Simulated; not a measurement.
**Molecular dynamics of CH₃CuF₃PS**

The run: molecular dynamics of CH₃CuF₃PS, SMILES C[S][Cu-][P+](F)(F)F. Method and program: RKS PBE-d3bj/def2-SVP.

The geometry comes from this level: PBE0-D4/def2-TZVP.

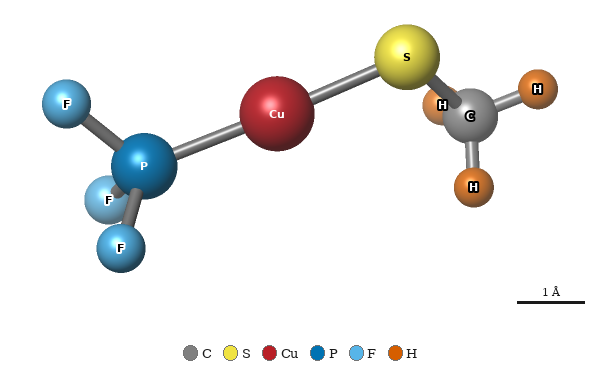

Fig. 1: The structure as given in the input (ball-and-stick view, seen at a tilt). Sticks mark near contacts.

Input file
```yaml
crystal:
  periodic: [false, false, false]
  atoms:
    - {symbol: C, position_ang: [0.797325, -1.921663, 1.521599]}
    - {symbol: S, position_ang: [1.796050, -0.976829, 0.324483]}
    - {symbol: Cu, position_ang: [0.437795, 0.428387, -0.517705]}
    - {symbol: P, position_ang: [-0.874494, 1.854706, -1.427729]}
    - {symbol: F, position_ang: [-0.578834, 2.295425, -2.882693]}
    - {symbol: F, position_ang: [-1.045734, 3.249528, -0.774002]}
    - {symbol: F, position_ang: [-2.366723, 1.462594, -1.568469]}
    - {symbol: H, position_ang: [1.458579, -2.655874, 1.983378]}
    - {symbol: H, position_ang: [0.395038, -1.281869, 2.306499]}
    - {symbol: H, position_ang: [-0.019000, -2.454404, 1.034630]}
basis:
  gaussian: {orbitals: def2-SVP}
hamiltonian: {xc: {name: PBE}, dispersion: d3bj}
md: {timestep: 0.5 fs, n_steps: 30, ensemble: nvt_nose_hoover, temperature: 700, initial_velocities: maxwell_boltzmann, seed: 329}
```

Hardware: 4 threads of Intel Xeon @ 2.90GHz, 15 GiB of memory available, shared host.

Launched with:
```bash
dft run in.yaml --threads 4 --pin off --events-out ev --progress --plain --max-ram 11315MiB
```

The program's output
```
Functional definition: PBE
  name "PBE"
  cite "Perdew, Burke & Ernzerhof, Phys. Rev. Lett. 77, 3865 (1996) doi:10.1103/PhysRevLett.77.3865"
  parent pbe
  parameter kappa = 0.804
  parameter beta = 0.06672455060314922
  exchange = pbe_x(kappa = kappa, mu = beta*pi^2/3)
  correlation = pbe_c(beta = beta)
1572 factors; their error is unknown
mean field evaluation 1: about -73950.2703 eV, gradient 7.0e1 eV
mean field evaluation 2: about -73794.0698 eV, gradient 3.2e2 eV
mean field evaluation 4: about -73959.1676 eV, gradient 2.8e1 eV
mean field evaluation 8: about -73960.2386 eV, gradient 3.1e-1 eV
mean field evaluation 16: about -73960.1584 eV, gradient 4.6e-3 eV
mean field -73960.15839295 eV, -2717.9856889449 hartree, gradient 6.3e-5 eV, S^2 0.000000; 0 other end points of the search recorded, 0 dependent functions left out
the calculation of the forces begins
reference -73960.15845379 eV, -2717.9856911809 hartree; 48, 48 occupied and 90, 90 virtual orbitals, 1572 factors
md step     0: t =     0.00 fs  T =   700.0 K  F+E_penalty+E_count = -73960.40149725 eV  E_kin = 0.723856 eV  conserved = -73959.67764125 eV  (32 SCF iters)
these checks for a lower state are left out or cut short: starts, cluster_reference, orbital_swaps, neighbouring_geometries, increment
1572 factors; their error is unknown
mean field -73960.17051483 eV, -2717.9861344158 hartree, gradient 2.3e-5 eV, S^2 0.000000; 0 other end points of the search recorded, 0 dependent functions left out
the calculation of the forces begins
reference -73960.17057569 eV, -2717.9861366526 hartree; 48, 48 occupied and 90, 90 virtual orbitals, 1572 factors
md step     1: t =     0.50 fs  T =   711.5 K  F+E_penalty+E_count = -73960.41356328 eV  E_kin = 0.735769 eV  conserved = -73959.67779438 eV  (31 SCF iters)
[... from here on the SCF iterations and repeated set-up lines of each step are left out, up to the last step ...]
md step     2: t =     1.00 fs  T =   715.0 K  F+E_penalty+E_count = -73960.41719904 eV  E_kin = 0.739403 eV  conserved = -73959.67779495 eV  (31 SCF iters)
md step     3: t =     1.50 fs  T =   710.4 K  F+E_penalty+E_count = -73960.41224341 eV  E_kin = 0.734571 eV  conserved = -73959.67767024 eV  (31 SCF iters)
md step     4: t =     2.00 fs  T =   699.2 K  F+E_penalty+E_count = -73960.40052782 eV  E_kin = 0.723051 eV  conserved = -73959.67747311 eV  (31 SCF iters)
md step     5: t =     2.50 fs  T =   684.5 K  F+E_penalty+E_count = -73960.38508719 eV  E_kin = 0.707826 eV  conserved = -73959.67725599 eV  (31 SCF iters)
md step     6: t =     3.00 fs  T =   669.4 K  F+E_penalty+E_count = -73960.36931754 eV  E_kin = 0.692247 eV  conserved = -73959.67706423 eV  (31 SCF iters)
md step     7: t =     3.50 fs  T =   656.9 K  F+E_penalty+E_count = -73960.35624182 eV  E_kin = 0.679303 eV  conserved = -73959.67693241 eV  (31 SCF iters)
md step     8: t =     4.00 fs  T =   648.9 K  F+E_penalty+E_count = -73960.34794134 eV  E_kin = 0.671054 eV  conserved = -73959.67688410 eV  (31 SCF iters)
md step     9: t =     4.50 fs  T =   646.2 K  F+E_penalty+E_count = -73960.34516535 eV  E_kin = 0.668236 eV  conserved = -73959.67693135 eV  (31 SCF iters)
md step    10: t =     5.00 fs  T =   648.0 K  F+E_penalty+E_count = -73960.34714579 eV  E_kin = 0.670084 eV  conserved = -73959.67707050 eV  (31 SCF iters)
md step    11: t =     5.50 fs  T =   652.2 K  F+E_penalty+E_count = -73960.35167755 eV  E_kin = 0.674420 eV  conserved = -73959.67727701 eV  (32 SCF iters)
md step    12: t =     6.00 fs  T =   655.7 K  F+E_penalty+E_count = -73960.35553485 eV  E_kin = 0.678063 eV  conserved = -73959.67750390 eV  (32 SCF iters)
md step    13: t =     6.50 fs  T =   655.3 K  F+E_penalty+E_count = -73960.35524980 eV  E_kin = 0.677613 eV  conserved = -73959.67768296 eV  (32 SCF iters)
md step    14: t =     7.00 fs  T =   648.4 K  F+E_penalty+E_count = -73960.34818276 eV  E_kin = 0.670503 eV  conserved = -73959.67774231 eV  (33 SCF iters)
md step    15: t =     7.50 fs  T =   634.4 K  F+E_penalty+E_count = -73960.33361238 eV  E_kin = 0.656058 eV  conserved = -73959.67763598 eV  (33 SCF iters)
md step    16: t =     8.00 fs  T =   615.1 K  F+E_penalty+E_count = -73960.31338556 eV  E_kin = 0.636110 eV  conserved = -73959.67737919 eV  (33 SCF iters)
md step    17: t =     8.50 fs  T =   594.4 K  F+E_penalty+E_count = -73960.29162414 eV  E_kin = 0.614691 eV  conserved = -73959.67706113 eV  (33 SCF iters)
md step    18: t =     9.00 fs  T =   577.0 K  F+E_penalty+E_count = -73960.27331485 eV  E_kin = 0.596654 eV  conserved = -73959.67681693 eV  (33 SCF iters)
md step    19: t =     9.50 fs  T =   566.4 K  F+E_penalty+E_count = -73960.26224886 eV  E_kin = 0.585681 eV  conserved = -73959.67675750 eV  (33 SCF iters)
md step    20: t =    10.00 fs  T =   563.5 K  F+E_penalty+E_count = -73960.25934919 eV  E_kin = 0.582673 eV  conserved = -73959.67690386 eV  (34 SCF iters)
md step    21: t =    10.50 fs  T =   566.1 K  F+E_penalty+E_count = -73960.26233870 eV  E_kin = 0.585428 eV  conserved = -73959.67718163 eV  (33 SCF iters)
md step    22: t =    11.00 fs  T =   570.3 K  F+E_penalty+E_count = -73960.26687034 eV  E_kin = 0.589724 eV  conserved = -73959.67746781 eV  (33 SCF iters)
md step    23: t =    11.50 fs  T =   571.6 K  F+E_penalty+E_count = -73960.26838475 eV  E_kin = 0.591100 eV  conserved = -73959.67766165 eV  (33 SCF iters)
md step    24: t =    12.00 fs  T =   567.1 K  F+E_penalty+E_count = -73960.26368732 eV  E_kin = 0.586405 eV  conserved = -73959.67771906 eV  (33 SCF iters)
md step    25: t =    12.50 fs  T =   555.6 K  F+E_penalty+E_count = -73960.25169424 eV  E_kin = 0.574549 eV  conserved = -73959.67764749 eV  (33 SCF iters)
md step    26: t =    13.00 fs  T =   538.1 K  F+E_penalty+E_count = -73960.23337860 eV  E_kin = 0.556468 eV  conserved = -73959.67748317 eV  (33 SCF iters)
md step    27: t =    13.50 fs  T =   517.0 K  F+E_penalty+E_count = -73960.21123820 eV  E_kin = 0.534613 eV  conserved = -73959.67727144 eV  (33 SCF iters)
md step    28: t =    14.00 fs  T =   495.4 K  F+E_penalty+E_count = -73960.18858299 eV  E_kin = 0.512250 eV  conserved = -73959.67705660 eV  (33 SCF iters)
md step    29: t =    14.50 fs  T =   476.5 K  F+E_penalty+E_count = -73960.16880888 eV  E_kin = 0.492735 eV  conserved = -73959.67687912 eV  (33 SCF iters)
these checks for a lower state are left out or cut short: starts, cluster_reference, orbital_swaps, neighbouring_geometries, increment
1572 factors; their error is unknown
mean field evaluation 256: about -73959.9174 eV, gradient 1.8e-5 eV
mean field -73959.91737775 eV, -2717.9768317999 hartree, gradient 1.8e-5 eV, S^2 0.000000; 0 other end points of the search recorded, 0 dependent functions left out
the calculation of the forces begins
reference -73959.91743917 eV, -2717.9768340568 hartree; 48, 48 occupied and 90, 90 virtual orbitals, 1572 factors
1572 factors; their error is unknown
mean field -73959.91737775 eV, -2717.9768317999 hartree, gradient 2.0e-5 eV, S^2 0.000000; 1 other end points of the search recorded, 0 dependent functions left out
the calculation of the forces begins
reference -73959.91743917 eV, -2717.9768340568 hartree; 48, 48 occupied and 90, 90 virtual orbitals, 1572 factors
md step    30: t =    15.00 fs  T =   463.1 K  F+E_penalty+E_count = -73960.15473201 eV  E_kin = 0.478851 eV  conserved = -73959.67677269 eV  (34 SCF iters)
```

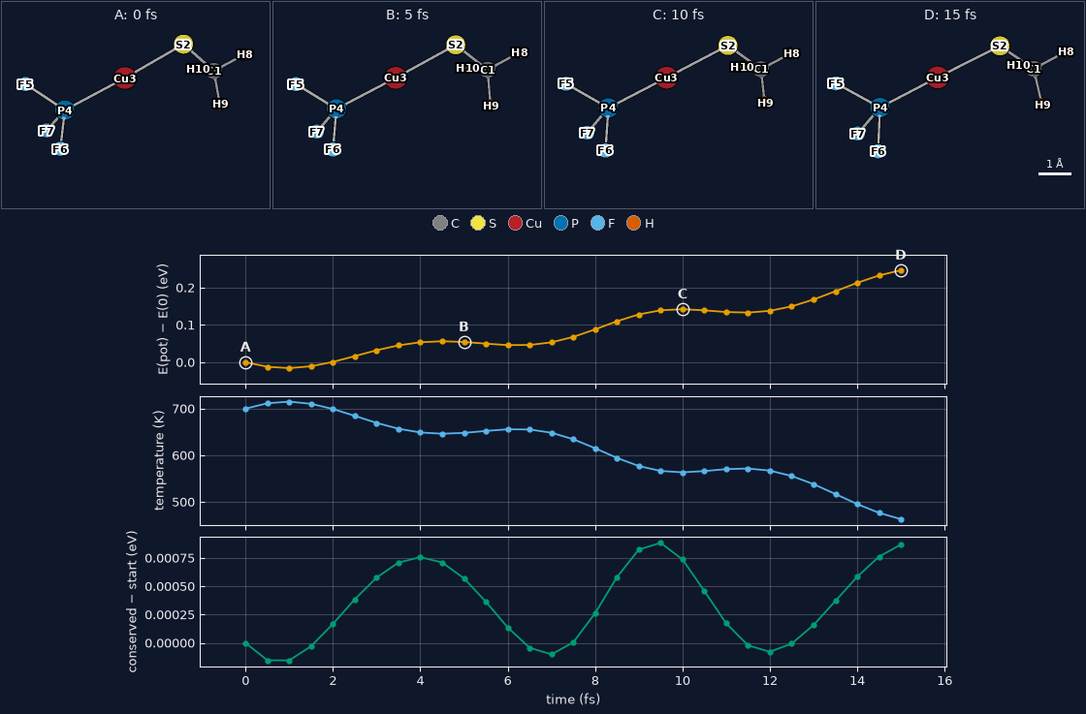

Fig. 2: Frames of the molecular dynamics (ball-and-stick, seen at a tilt) above the curves, on which the letters mark them. The trajectory kept here has 31 frames over 15 fs. The temperature starts at 700 K, ranges from 463 to 715 K and averages 554 K over the second half. The potential energy ends 0.247 eV above its first value. The conserved quantity stays within 0.001 eV. After an unweighted best fit of the last frame on the first, the root-mean-square displacement is 0.14 Å.

```
Total energy: -73960.15479342 eV, -2717.9855566649 hartree
Atom 0 at     0.920794    -2.018123     1.622638 Å, force    -0.865047    -0.435578     1.324874 eV/Å
Atom 1 at     1.781666    -0.982418     0.408947 Å, force     0.250853     0.469652    -0.430408 eV/Å
Atom 2 at     0.425922     0.438402    -0.572132 Å, force     0.856953    -1.276486     0.827096 eV/Å
Atom 3 at    -0.804690     1.811602    -1.455707 Å, force    -3.524435     2.365640    -0.823613 eV/Å
Atom 4 at    -0.613538     2.338846    -2.990480 Å, force     0.212550    -0.192578     1.078930 eV/Å
Atom 5 at    -1.065871     3.233071    -0.643469 Å, force     0.778866    -1.056240    -0.812953 eV/Å
Atom 6 at    -2.459453     1.565462    -1.590953 Å, force     1.942394    -0.364778     0.170086 eV/Å
Atom 7 at     1.619260    -2.783037     2.108347 Å, force    -0.307866     0.835738    -0.613940 eV/Å
Atom 8 at     0.465699    -1.412492     2.499768 Å, force     0.427751    -0.697012    -1.123303 eV/Å
Atom 9 at     0.120814    -2.623309     1.111921 Å, force     0.227982     0.351644     0.403232 eV/Å
Dipole moment:    -0.248655     0.079150    -0.056842 e Å
```

Trajectory as extended XYZ (Å, eV, eV/Å), 10 of the 31 frames kept, from step=0 to step=30
```
10
Properties=species:S:1:pos:R:3:forces:R:3 step=0 time_fs=0.0 energy=-73960.40150 temperature=700.0
C     0.7973   -1.9217    1.5216    0.0890   0.1965  -0.2121
S     1.7960   -0.9768    0.3245    0.3881   0.1275  -0.2408
Cu    0.4378    0.4284   -0.5177   -0.1375   0.0768  -0.0401
P    -0.8745    1.8547   -1.4277    1.9272  -2.0510   1.3071
F    -0.5788    2.2954   -2.8827    0.4078   0.6270  -2.0029
F    -1.0457    3.2495   -0.7740   -0.2613   1.9370   0.8834
F    -2.3667    1.4626   -1.5685   -2.0439  -0.5235  -0.1754
H     1.4586   -2.6559    1.9834    0.3385  -0.3963   0.2545
H     0.3950   -1.2819    2.3065   -0.2424   0.3193   0.4555
H    -0.0190   -2.4544    1.0346   -0.4655  -0.3133  -0.2293
10
Properties=species:S:1:pos:R:3:forces:R:3 step=3 time_fs=1.5 energy=-73960.41224 temperature=710.4
C     0.8180   -1.9327    1.5311   -0.2374   0.3863   0.7131
S     1.7923   -0.9790    0.3347    0.5596   0.2714  -0.3772
Cu    0.4362    0.4301   -0.5236   -0.0381  -0.0615   0.0376
P    -0.8649    1.8525   -1.4342    1.1439  -1.9165   1.5206
F    -0.5846    2.2967   -2.8855    0.4720   0.7211  -2.1793
F    -1.0487    3.2442   -0.7621   -0.1523   1.7060   0.7625
F    -2.3759    1.4747   -1.5708   -1.4792  -0.4606  -0.1163
H     1.4866   -2.6952    2.0008   -0.2453   0.2610  -0.0612
H     0.3712   -1.2579    2.3151    0.3265  -0.4929  -0.2126
H    -0.0059   -2.4338    1.0169   -0.3497  -0.4143  -0.0872
10
Properties=species:S:1:pos:R:3:forces:R:3 step=7 time_fs=3.5 energy=-73960.35624 temperature=656.9
C     0.8447   -1.9465    1.5457   -1.0603   0.2398   0.9104
S     1.7880   -0.9815    0.3478    0.7564   0.4484  -0.5318
Cu    0.4340    0.4324   -0.5315    0.1130  -0.2623   0.1597
P    -0.8510    1.8475   -1.4412    0.0283  -1.4671   1.6037
F    -0.5915    2.2998   -2.8932    0.5071   0.7580  -2.1472
F    -1.0529    3.2401   -0.7450    0.0187   1.2365   0.5188
F    -2.3906    1.4901   -1.5741   -0.6490  -0.3772  -0.0357
H     1.5148   -2.7376    2.0214   -0.6605   0.7767  -0.3067
H     0.3515   -1.2437    2.3189    0.7641  -1.0444  -0.5301
H     0.0020   -2.4195    0.9920    0.1823  -0.3084   0.3589
10
Properties=species:S:1:pos:R:3:forces:R:3 step=10 time_fs=5.0 energy=-73960.34715 temperature=648.0
C     0.8626   -1.9563    1.5586   -1.5822   0.0833   0.3748
S     1.7853   -0.9831    0.3573    0.8565   0.5640  -0.6244
Cu    0.4324    0.4340   -0.5373    0.2377  -0.4228   0.2637
P    -0.8405    1.8425   -1.4451   -0.7766  -0.9727   1.4942
F    -0.5960    2.3031   -2.9017    0.4985   0.7162  -1.9207
F    -1.0561    3.2388   -0.7314    0.1559   0.8231   0.3003
F    -2.4026    1.5011   -1.5767   -0.0440  -0.3293   0.0201
H     1.5205   -2.7515    2.0298   -0.5462   0.7055  -0.2511
H     0.3546   -1.2576    2.3095    0.7249  -0.9132  -0.2696
H     0.0111   -2.4169    0.9812    0.4754  -0.2541   0.6127
10
Properties=species:S:1:pos:R:3:forces:R:3 step=13 time_fs=6.5 energy=-73960.35525 temperature=655.3
C     0.8778   -1.9659    1.5720   -1.7416  -0.0291  -0.5401
S     1.7832   -0.9843    0.3663    0.9009   0.6532  -0.6877
Cu    0.4309    0.4355   -0.5430    0.3668  -0.5885   0.3745
P    -0.8305    1.8368   -1.4480   -1.5065  -0.3937   1.2485
F    -0.5999    2.3072   -2.9125    0.4682   0.6213  -1.5496
F    -1.0591    3.2383   -0.7175    0.2918   0.4037   0.0742
F    -2.4147    1.5117   -1.5792    0.5019  -0.2993   0.0687
H     1.5151   -2.7507    2.0332   -0.0995   0.2591  -0.0030
H     0.3728   -1.2905    2.2950    0.3453  -0.3244   0.3754
H     0.0299   -2.4199    0.9832    0.4727  -0.3024   0.6390
10
Properties=species:S:1:pos:R:3:forces:R:3 step=17 time_fs=8.5 energy=-73960.29162 temperature=594.4
C     0.8932   -1.9788    1.5881   -1.3207  -0.0416  -1.6167
S     1.7814   -0.9852    0.3777    0.8690   0.7119  -0.7110
Cu    0.4291    0.4371   -0.5505    0.5335  -0.8081   0.5217
P    -0.8189    1.8289   -1.4505   -2.3259   0.4272   0.7684
F    -0.6043    2.3137   -2.9295    0.4100   0.4352  -0.9102
F    -1.0625    3.2384   -0.6988    0.4592  -0.1118  -0.2108
F    -2.4298    1.5253   -1.5824    1.1024  -0.2866   0.1204
H     1.5070   -2.7436    2.0389    0.6422  -0.4858   0.3835
H     0.4061   -1.3417    2.2914   -0.3667   0.6695   1.3432
H     0.0690   -2.4348    1.0060   -0.0029  -0.5098   0.3115
10
Properties=species:S:1:pos:R:3:forces:R:3 step=20 time_fs=10.0 energy=-73960.25935 temperature=563.5
C     0.9019   -1.9885    1.5971   -0.8707   0.1921  -1.2697
S     1.7807   -0.9853    0.3856    0.7872   0.7069  -0.6872
Cu    0.4280    0.4380   -0.5559    0.6455  -0.9611   0.6220
P    -0.8121    1.8233   -1.4518   -2.8111   1.0194   0.3532
F    -0.6071    2.3192   -2.9436    0.3625   0.2736  -0.3893
F    -1.0645    3.2384   -0.6851    0.5675  -0.4396  -0.3984
F    -2.4397    1.5352   -1.5847    1.4470  -0.2936   0.1484
H     1.5149   -2.7481    2.0516    0.7983  -0.5426   0.3754
H     0.4241   -1.3664    2.3194   -0.4297   0.7183   1.2758
H     0.0993   -2.4583    1.0316   -0.4965  -0.6734  -0.0303
10
Properties=species:S:1:pos:R:3:forces:R:3 step=23 time_fs=11.5 energy=-73960.26839 temperature=571.6
C     0.9090   -1.9979    1.6040   -0.6420   0.3798  -0.0154
S     1.7805   -0.9849    0.3931    0.6647   0.6639  -0.6350
Cu    0.4271    0.4386   -0.5610    0.7391  -1.0932   0.7070
P    -0.8072    1.8184   -1.4528   -3.1775   1.5471  -0.0590
F    -0.6094    2.3250   -2.9581    0.3160   0.1121   0.1167
F    -1.0658    3.2378   -0.6718    0.6569  -0.7045  -0.5578
F    -2.4480    1.5447   -1.5868    1.7000  -0.3102   0.1669
H     1.5392   -2.7635    2.0718    0.4769  -0.0487   0.0408
H     0.4336   -1.3767    2.3734   -0.0282   0.1003   0.3951
H     0.1194   -2.4960    1.0570   -0.7059  -0.6466  -0.1593
10
Properties=species:S:1:pos:R:3:forces:R:3 step=27 time_fs=13.5 energy=-73960.21124 temperature=517.0
C     0.9166   -2.0095    1.6133   -0.7450   0.0250   1.2122
S     1.7810   -0.9837    0.4024    0.4453   0.5611  -0.5266
Cu    0.4262    0.4387   -0.5676    0.8257  -1.2221   0.7902
P    -0.8042    1.8136   -1.4542   -3.4677   2.0968  -0.5421
F    -0.6120    2.3330   -2.9771    0.2567  -0.0793   0.7136
F    -1.0664    3.2358   -0.6551    0.7422  -0.9518  -0.7235
F    -2.4560    1.5568   -1.5893    1.8981  -0.3404   0.1759
H     1.5856   -2.7832    2.0985   -0.1082   0.6712  -0.4579
H     0.4467   -1.3894    2.4551    0.4150  -0.6187  -0.7802
H     0.1246   -2.5661    1.0868   -0.2622  -0.1420   0.1384
10
Properties=species:S:1:pos:R:3:forces:R:3 step=30 time_fs=15.0 energy=-73960.15473 temperature=463.1
C     0.9208   -2.0181    1.6226   -0.8650  -0.4356   1.3249
S     1.7817   -0.9824    0.4089    0.2509   0.4697  -0.4304
Cu    0.4259    0.4384   -0.5721    0.8570  -1.2765   0.8271
P    -0.8047    1.8116   -1.4557   -3.5244   2.3656  -0.8236
F    -0.6135    2.3388   -2.9905    0.2125  -0.1926   1.0789
F    -1.0659    3.2331   -0.6435    0.7789  -1.0562  -0.8130
F    -2.4595    1.5655   -1.5910    1.9424  -0.3648   0.1701
H     1.6193   -2.7830    2.1083   -0.3079   0.8357  -0.6139
H     0.4657   -1.4125    2.4998    0.4278  -0.6970  -1.1233
H     0.1208   -2.6233    1.1119    0.2280   0.3516   0.4032
```

Summary

- outcome: finished
- mean temperature over the second half: 554 K
- trajectory: 30 steps, 15 fs
- ensemble: nvt_nose_hoover
- temperature in the input: 700 K
- time step: 0.5 fs
- potential energy (last step): −73960.1548 eV
- mean-field energy (last step): −73959.9174 eV
- dispersion energy (last step): −0.2374 eV
- SCF solution under orbital rotations (last step): stable
- largest force (length of the vector) (last step): 4.324 eV/Å
- dipole moment (last step): 1.28 D
- wall time: 55 s (CPU time 3.2 min)
- peak memory: 0.23 GiB

Remarks

So short a trajectory is not equilibrated.
